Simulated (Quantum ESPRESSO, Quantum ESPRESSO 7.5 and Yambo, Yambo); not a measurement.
## Quasiparticle gap of MoS2 (2H monolayer) in Yambo

How does a plane-wave GW calculation on MoS2 (2H monolayer) run from the first input to the gap?

Method: PBE and many-body steps on it, plane waves, in Quantum ESPRESSO 7.5 and Yambo 5.3.0.

**The experiments to reproduce.**

- Gap 2.75 eV: quasiparticle (electronic) gap from STS, without graphene; scanning tunnelling spectroscopy; 77 K; monolayer (“Slow cooling and efficient extraction of C-exciton hot carriers in MoS2 monolayer”, 2017, pmc:5227064).

- Gap 2.7 ± 0.01 eV: quasiparticle gap at K, electron density 1.8e12 cm-2; photoluminescence excitation spectroscopy; 80 K; monolayer on SiO2/Si (“Optically discriminating carrier-induced quasiparticle band gap and exciton energy renormalization in monolayer MoS2”, 2017, arxiv:1712.00820).

- Gap 1.85 eV: optical gap, exciton emission peak from PL; photoluminescence, 532 nm; 300 K; monolayer (CVD-grown monolayer) on SiO2/Si (“Enhancing and controlling valley magnetic response in MoS2/WS2 heterostructures by all-optical route”, 2019, pmc:6748949).

- Gap 1.933 eV: optical gap, bright neutral exciton X0 (1s) energy from PL; photoluminescence; monolayer (exfoliated monolayer encapsulated in hexagonal BN, cryogenic temperature) (“Filtering the photoluminescence spectra of atomically thin semiconductors with graphene”, 2019, arxiv:1908.10690).

- Gap 2.33 eV: quasiparticle gap onset from absorbance critical point analysis; optical absorbance, critical point analysis; 300 K; monolayer (exfoliated monolayer on hBN) on hBN (“Impact of intrinsic and extrinsic imperfections on the electronic and optical properties of MoS2”, 2019, arxiv:1905.01242).

This is a selection; 32 further reports are not listed.

**1. Set-up**

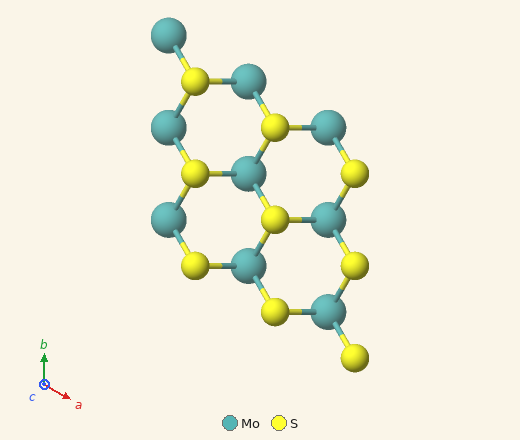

The cell as given, from above (molybdenum teal, sulfur yellow). 3×3×1 cells are drawn.

The cell holds 3 atoms: 1 Mo and 2 S. Cell: a = 3.185 Å, b = 3.185 Å, c = 16.000 Å, α = 90.0°, β = 90.0°, γ = 120.0°. Vacuum lies along c.

The structure was relaxed with PBE. The runs that relaxed it are not among those shown.

**2. Ground state**

This step: Quantum ESPRESSO 7.5; DFT, PBE, plane waves, norm-conserving pseudopotentials.

The ground-state density comes first.

The input, pw.in:

```
&control
  calculation = 'scf'
  prefix = 'x'
  outdir = 'o'
  pseudo_dir = 'pseudo'
/
&system
  ibrav = 0
  nat = 3
  ntyp = 2
  ecutwfc = 72.0
  nbnd = 18
  force_symmorphic = .true.
/
&electrons
  conv_thr = 1e-10
  electron_maxstep = 80
  mixing_beta = 0.5
/
ATOMIC_SPECIES
  Mo 95.95 Mo.upf
  S 32.06 S.upf
CELL_PARAMETERS angstrom
  3.1851870510 -0.0000000003 0.0000000000
  -1.5925935253 2.7584529021 0.0000000000
  0.0000000000 0.0000000000 16.0000000000
ATOMIC_POSITIONS crystal
  Mo 0.3333333333 0.6666666667 0.5000000000
  S 0.6666666667 0.3333333333 0.5976878787
  S 0.6666666667 0.3333333333 0.4023121213
K_POINTS automatic
  12 12 1 0 0 0
```

Run with:

```sh
$ OMP_NUM_THREADS=1 mpirun -n 4 pw.x -nk 4 -in pw.in > pw.out
```

The log of the run:

```text
Program PWSCF v.7.5 starts

     This program is part of the open-source Quantum ESPRESSO suite
     for quantum simulation of materials; please cite
         "P. Giannozzi et al., J. Phys.:Condens. Matter 21 395502 (2009);
         "P. Giannozzi et al., J. Phys.:Condens. Matter 29 465901 (2017);
         "P. Giannozzi et al., J. Chem. Phys. 152 154105 (2020);
     in publications or presentations arising from this work. More details at
     Message from routine setup:
     using ibrav=0 with symmetry is DISCOURAGED, use correct ibrav instead

     G-vector sticks info

     bravais-lattice index     =            0
     lattice parameter (alat)  =       6.0191  a.u.
     unit-cell volume          =     948.6742 (a.u.)^3
     number of atoms/cell      =            3
     number of atomic types    =            2
     number of electrons       =        26.00
     number of Kohn-Sham states=           18
     kinetic-energy cutoff     =      72.0000  Ry
     charge density cutoff     =     288.0000  Ry
     scf convergence threshold =      1.0E-10
     mixing beta               =       0.5000
     number of iterations used =            8  plain     mixing
     Exchange-correlation= PBE
                           (   1   4   3   4   0   0   0)

     celldm(1)=   6.019131  celldm(2)=   0.000000  celldm(3)=   0.000000
     celldm(4)=   0.000000  celldm(5)=   0.000000  celldm(6)=   0.000000

     crystal axes: (cart. coord. in units of alat)
               a(1) = (   1.000000  -0.000000   0.000000 )
               a(2) = (  -0.500000   0.866025   0.000000 )
               a(3) = (   0.000000   0.000000   5.023253 )

     reciprocal axes: (cart. coord. in units 2 pi/alat)
               b(1) = (  1.000000  0.577350 -0.000000 )
               b(2) = (  0.000000  1.154701 -0.000000 )
               b(3) = ( -0.000000 -0.000000  0.199074 )
     Pseudo is Norm-conserving + core correction, Zval = 14.0
     Generated using ONCVPSP code by D. R. Hamann
     Using radial grid of 1640 points,  6 beta functions with:
     Pseudo is Norm-conserving + core correction, Zval =  6.0
     Generated using ONCVPSP code by D. R. Hamann
     Using radial grid of 1146 points,  6 beta functions with:
     Mo               14.00    95.95000     Mo( 1.00)
     S                 6.00    32.06000     S ( 1.00)

     12 Sym. Ops. (no inversion) found

   Cartesian axes

     site n.     atom                  positions (alat units)
         1        Mo     tau(   1) = (  -0.0000000   0.5773503   2.5116264  )
         2        S      tau(   2) = (   0.5000000   0.2886751   3.0023374  )
         3        S      tau(   3) = (   0.5000000   0.2886751   2.0209155  )

     number of k points=    19
                       cart. coord. in units 2pi/alat
        k(    1) = (   0.0000000   0.0000000   0.0000000), wk =   0.0138889
        k(    2) = (   0.0000000   0.0962250   0.0000000), wk =   0.0833333
        k(    3) = (   0.0000000   0.1924501   0.0000000), wk =   0.0833333
        k(    4) = (   0.0000000   0.2886751   0.0000000), wk =   0.0833333
        k(    5) = (   0.0000000   0.3849002   0.0000000), wk =   0.0833333
        k(    6) = (   0.0000000   0.4811252   0.0000000), wk =   0.0833333
        k(    7) = (  -0.0000000  -0.5773503   0.0000000), wk =   0.0416667
        k(    8) = (   0.0833333   0.1443376   0.0000000), wk =   0.0833333
        k(    9) = (   0.0833333   0.2405626   0.0000000), wk =   0.1666667
        k(   10) = (   0.0833333   0.3367877   0.0000000), wk =   0.1666667
     [... 7 further rows ...]
        k(   18) = (   0.2500000   0.5292377   0.0000000), wk =   0.1666667
        k(   19) = (   0.3333333   0.5773503   0.0000000), wk =   0.0277778

     Dense  grid:    78259 G-vectors     FFT dimensions: (  36,  36, 180)

     Initial potential from superposition of free atoms

     starting charge      25.9985, renormalised to      26.0000
     Starting wfcs are   18 randomized atomic wfcs

     per-process dynamical memory:    68.6 Mb

     Self-consistent Calculation

     iteration #  1     ecut=    72.00 Ry     beta= 0.50

     total energy              =    -184.69532139 Ry
     estimated scf accuracy    <       0.45894136 Ry

     iteration #  2     ecut=    72.00 Ry     beta= 0.50

     total energy              =    -184.63331439 Ry
     estimated scf accuracy    <       1.83440688 Ry

     iteration #  3     ecut=    72.00 Ry     beta= 0.50

     total energy              =    -184.89605608 Ry
     estimated scf accuracy    <       0.02970275 Ry

     iteration #  4     ecut=    72.00 Ry     beta= 0.50

     total energy              =    -184.89933024 Ry
     estimated scf accuracy    <       0.00151683 Ry

     iteration #  5     ecut=    72.00 Ry     beta= 0.50

     total energy              =    -184.89966033 Ry
     estimated scf accuracy    <       0.00010849 Ry

     iteration #  6     ecut=    72.00 Ry     beta= 0.50

     total energy              =    -184.89967220 Ry
     estimated scf accuracy    <       0.00000450 Ry

     iteration #  7     ecut=    72.00 Ry     beta= 0.50

     total energy              =    -184.89967384 Ry
     estimated scf accuracy    <       0.00000309 Ry

     iteration #  8     ecut=    72.00 Ry     beta= 0.50

     total energy              =    -184.89967438 Ry
     estimated scf accuracy    <       0.00000019 Ry

     iteration #  9     ecut=    72.00 Ry     beta= 0.50

     total energy              =    -184.89967439 Ry
     estimated scf accuracy    <       0.00000007 Ry

     iteration # 10     ecut=    72.00 Ry     beta= 0.50

     total energy              =    -184.89967440 Ry
     estimated scf accuracy    <          5.3E-09 Ry

     iteration # 11     ecut=    72.00 Ry     beta= 0.50

     total energy              =    -184.89967440 Ry
     estimated scf accuracy    <          5.9E-10 Ry

     iteration # 12     ecut=    72.00 Ry     beta= 0.50

     End of self-consistent calculation

          k = 0.0000 0.0000 0.0000 (  9735 PWs)   bands (ev):

   -60.6249 -34.7609 -34.5546 -34.5546 -13.8097 -12.5096  -5.3276  -2.3418
    -2.3418  -1.4985  -1.2395  -1.2395   0.2653   3.0177   3.0177   3.2627
     3.2627   5.6114

          k = 0.0000 0.0962 0.0000 (  9746 PWs)   bands (ev):

   -60.6224 -34.7560 -34.5799 -34.5604 -13.7079 -12.4677  -5.2111  -2.5693
    -2.2353  -1.9914  -1.4018  -0.9034   0.2130   2.8848   2.9881   3.1479
     3.1959   5.7914

          k = 0.0000 0.1925 0.0000 (  9742 PWs)   bands (ev):

   -60.6157 -34.7425 -34.6484 -34.5761 -13.4186 -12.3487  -4.9179  -3.0920
    -2.6360  -1.9382  -1.7845  -0.8120  -0.0215   2.5605   2.8317   2.8806
     3.6046   6.2089

          k = 0.0000 0.2887 0.0000 (  9784 PWs)   bands (ev):

     [... further k-points ...]

     highest occupied, lowest unoccupied level (ev):     0.2653    1.9227

!    total energy              =    -184.89967440 Ry
     estimated scf accuracy    <          1.9E-11 Ry

     The total energy is the sum of the following terms:
     one-electron contribution =    -790.89235891 Ry
     hartree contribution      =     396.98430678 Ry
     xc contribution           =     -33.33664116 Ry
     ewald contribution        =     242.34501889 Ry

     convergence has been achieved in  12 iterations

     XML data file, charge density, pseudopotentials, collected wavefunctions

=------------------------------------------------------------------------------=
   JOB DONE.
=------------------------------------------------------------------------------=
```

Wall time 21 s (4 MPI ranks of Arm Neoverse V1, shared host); peak memory 0.43 GiB.

Numbers from this step:

* total energy: -2515.6882 eV
* gap: 1.657 eV
* k of the valence top: 0, 0, 0
* k of the conduction bottom: 0.3333, 0.3333, 0
* least direct gap: 1.676 eV

The gap is indirect, with the least direct gap 0.018 eV higher.

**3. Bands along the symmetry lines**

Levels along a band path, at the cheap level, show where the edges lie and whether the meshes to come will hold them.

The input, pw.in:

```
&control
  calculation = 'bands'
  prefix = 'x'
  outdir = 'o'
  pseudo_dir = 'pseudo'
/
&system
  ibrav = 0
  nat = 3
  ntyp = 2
  ecutwfc = 72.0
  nbnd = 19
  force_symmorphic = .true.
/
&electrons
  conv_thr = 1e-9
  electron_maxstep = 80
  diago_full_acc = .true.
  diago_thr_init = 5e-6
/
ATOMIC_SPECIES
  Mo 95.95 Mo.upf
  S 32.06 S.upf
CELL_PARAMETERS angstrom
  3.1851870510 -0.0000000003 0.0000000000
  -1.5925935253 2.7584529021 0.0000000000
  0.0000000000 0.0000000000 16.0000000000
ATOMIC_POSITIONS crystal
  Mo 0.3333333333 0.6666666667 0.5000000000
  S 0.6666666667 0.3333333333 0.5976878787
  S 0.6666666667 0.3333333333 0.4023121213
K_POINTS crystal
  25
  0.00000000 0.00000000 0.00000000 1
  0.06250000 0.00000000 0.00000000 1
  0.12500000 0.00000000 0.00000000 1
  0.18750000 0.00000000 0.00000000 1
  0.25000000 0.00000000 0.00000000 1
  0.31250000 0.00000000 0.00000000 1
  0.37500000 0.00000000 0.00000000 1
  0.43750000 0.00000000 0.00000000 1
  0.50000000 0.00000000 0.00000000 1
  0.47916667 0.04166667 0.00000000 1
  0.45833333 0.08333333 0.00000000 1
  0.43750000 0.12500000 0.00000000 1
  0.41666666 0.16666666 0.00000000 1
  0.39583333 0.20833333 0.00000000 1
  0.37500000 0.25000000 0.00000000 1
  0.35416666 0.29166666 0.00000000 1
  0.33333333 0.33333333 0.00000000 1
  0.29166666 0.29166666 0.00000000 1
  0.25000000 0.25000000 0.00000000 1
  0.20833333 0.20833333 0.00000000 1
  0.16666666 0.16666666 0.00000000 1
  0.12500000 0.12500000 0.00000000 1
  0.08333333 0.08333333 0.00000000 1
  0.04166667 0.04166667 0.00000000 1
  0.00000000 0.00000000 0.00000000 1
```

The log of the run:

```text
[banner, memory and clock lines left out]
Program PWSCF v.7.5 starts

     Atomic positions and unit cell read from directory:
     o/x.save/

     Message from routine setup:
     using ibrav=0 with symmetry is DISCOURAGED, use correct ibrav instead

     G-vector sticks info

     bravais-lattice index     =            0
     lattice parameter (alat)  =       6.0191  a.u.
     unit-cell volume          =     948.6742 (a.u.)^3
     number of atoms/cell      =            3
     number of atomic types    =            2
     number of electrons       =        26.00
     number of Kohn-Sham states=           19
     kinetic-energy cutoff     =      72.0000  Ry
     charge density cutoff     =     288.0000  Ry
     Exchange-correlation= PBE
                           (   1   4   3   4   0   0   0)

     celldm(1)=   6.019131  celldm(2)=   0.000000  celldm(3)=   0.000000
     celldm(4)=   0.000000  celldm(5)=   0.000000  celldm(6)=   0.000000

     crystal axes: (cart. coord. in units of alat)
               a(1) = (   1.000000  -0.000000   0.000000 )
               a(2) = (  -0.500000   0.866025   0.000000 )
               a(3) = (   0.000000   0.000000   5.023253 )

     reciprocal axes: (cart. coord. in units 2 pi/alat)
               b(1) = (  1.000000  0.577350 -0.000000 )
               b(2) = (  0.000000  1.154701 -0.000000 )
               b(3) = ( -0.000000 -0.000000  0.199074 )
     Pseudo is Norm-conserving + core correction, Zval = 14.0
     Generated using ONCVPSP code by D. R. Hamann
     Using radial grid of 1640 points,  6 beta functions with:
     Pseudo is Norm-conserving + core correction, Zval =  6.0
     Generated using ONCVPSP code by D. R. Hamann
     Using radial grid of 1146 points,  6 beta functions with:
     Mo               14.00    95.95000     Mo( 1.00)
     S                 6.00    32.06000     S ( 1.00)

     12 Sym. Ops. (no inversion) found

   Cartesian axes

     site n.     atom                  positions (alat units)
         1        Mo     tau(   1) = (  -0.0000000   0.5773503   2.5116264  )
         2        S      tau(   2) = (   0.5000000   0.2886751   3.0023374  )
         3        S      tau(   3) = (   0.5000000   0.2886751   2.0209155  )

     number of k points=    25
                       cart. coord. in units 2pi/alat
        k(    1) = (   0.0000000   0.0000000   0.0000000), wk =   0.0800000
        k(    2) = (   0.0625000   0.0360844   0.0000000), wk =   0.0800000
        k(    3) = (   0.1250000   0.0721688   0.0000000), wk =   0.0800000
[...]
[... 13 further rows ...]
        k(   24) = (   0.0416667   0.0721688   0.0000000), wk =   0.0800000
        k(   25) = (   0.0000000   0.0000000   0.0000000), wk =   0.0800000

     Dense  grid:    78259 G-vectors     FFT dimensions: (  36,  36, 180)

     The potential is recalculated from file :
     o/x.save/charge-density

     Starting wfcs are   18 randomized atomic wfcs +    1 random wfcs

     Band Structure Calculation

     End of band structure calculation

          k = 0.0000 0.0000 0.0000 (  9735 PWs)   bands (ev):

   -60.6250 -34.7610 -34.5547 -34.5547 -13.8098 -12.5097  -5.3277  -2.3418
    -2.3418  -1.4986  -1.2395  -1.2395   0.2653   3.0177   3.0177   3.2627
     3.2627   5.6114   6.0381

          k = 0.0625 0.0361 0.0000 (  9744 PWs)   bands (ev):

   -60.6236 -34.7583 -34.5691 -34.5580 -13.7522 -12.4859  -5.2611  -2.4737
[...]
3.1963   5.7183   6.1137

          k = 0.1250 0.0722 0.0000 (  9746 PWs)   bands (ev):

[...]
3.3858   5.9766   6.3355

[...]
k = 0.0417 0.0722 0.0000 (  9735 PWs)   bands (ev):

[...]
3.1734   5.7506   6.1387

          k = 0.0000 0.0000 0.0000 (  9735 PWs)   bands (ev):

   -60.6250 -34.7610 -34.5547 -34.5547 -13.8098 -12.5096  -5.3277  -2.3418
    -2.3418  -1.4985  -1.2395  -1.2395   0.2653   3.0177   3.0177   3.2627
     3.2627   5.6114   6.0381

     XML data file, pseudopotentials, collected wavefunctions
```

Run time: 9.7 s. Hardware: 4 MPI ranks; peak memory 0.35 GiB; 39 s of CPU time.

This step gave:

| Item | Value |
| --- | --- |
| gap | 1.657 eV |
| k of the valence top | 0, 0, 0 |
| k of the conduction bottom | 0.3333, 0.3333, 0 |
| least direct gap | 1.676 eV |

The gap is 1.657 eV, as in the run before at this level.

Electronic bands along the path, in eV, zero at the top of the highest filled band:

```csv
point,band 10,band 11,band 12,band 13,band 14,band 15,band 16,band 17
Γ,-1.76,-1.50,-1.50,0.00,2.75,2.75,3.00,3.00
M,-3.16,-1.86,-0.98,-0.63,2.23,2.74,3.86,4.29
K,-3.55,-2.86,-2.15,-0.02,1.66,3.06,3.53,4.84
Γ,-1.76,-1.50,-1.50,0.00,2.75,2.75,3.00,3.00
```

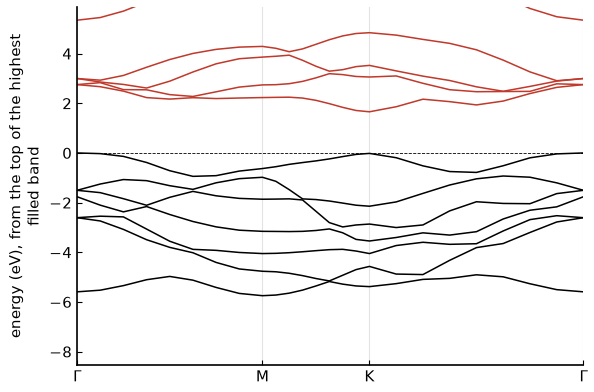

Electronic bands along the path; lines of filled and empty bands in two colours.

[end of part 1 of 3]

[Paths, hosts, dates, memory and timing lines, banners, echoed tables and standing remarks are left out of the program output.]

[Logs are printed without paths, hosts, clocks, repeated set-up lines and the standing remarks that a program may print on its own settings, such as how far it seeks lower states.]

[Runs of the session that timed out or met a known fault of the program may be left out.]

[Hosts, paths, dates, database ids (printed as entryN), source tags and the programs' standing remarks are cut or masked in the printed files.]
